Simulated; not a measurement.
# ε₂ of CdS by LDA, r²SCAN and PBE

Hawleyite (CdS), space group F4̄3m (No. 216), a = 5.833 Å. The same cell was run with LDA, r²SCAN and PBE on 10 × 10 × 10 k-points with the bands interpolated in between, from independent transitions between the bands. The plot shows ε₂.

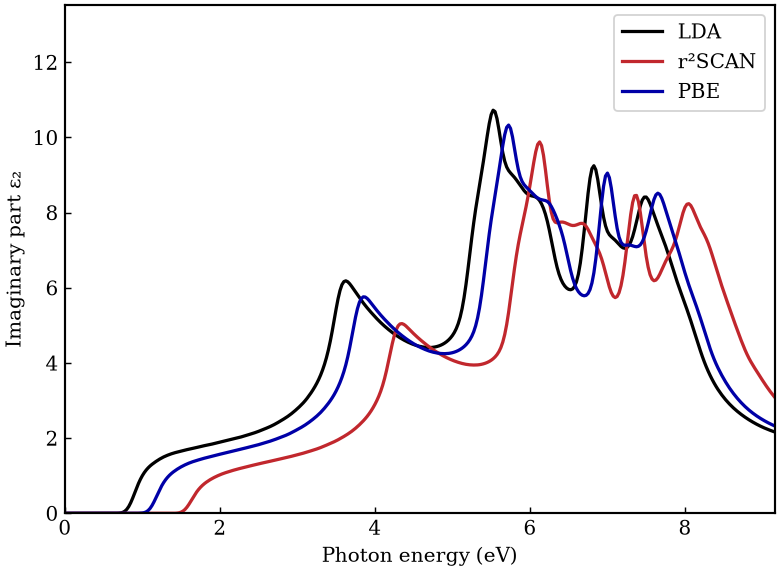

| functional | smallest vertical gap (eV) | ε∞ | one peak of ε₂ (eV) |
| --- | --- | --- | --- |
| LDA | 0.86 | 7.20 | 5.5 |
| r²SCAN | 1.59 | 5.68 | 6.1 |
| PBE | 1.14 | 6.51 | 5.7 |

r²SCAN opens the widest vertical gap, 1.59 eV, 0.73 eV more than LDA, and has the lowest ε∞. Excitons are missing, so measured absorption is stronger near its onset. Local fields are left out. All of these functionals as a rule give too small a gap.

Unless a measurement is named, the values are calculated.

What the underlying runs cost (SCF, optical response and bands, CdS, 2 atoms, k-mesh 7×7×7, dense mesh 10×10×10), all on 4 threads of Arm Neoverse V2, shared host:

| level | cutoff | wall time |
| --- | --- | --- |
| LDA | 420 eV | 7.1 s |
| r2SCAN | 500 eV | 13 s |
| PBE | 420 eV | 6.8 s |
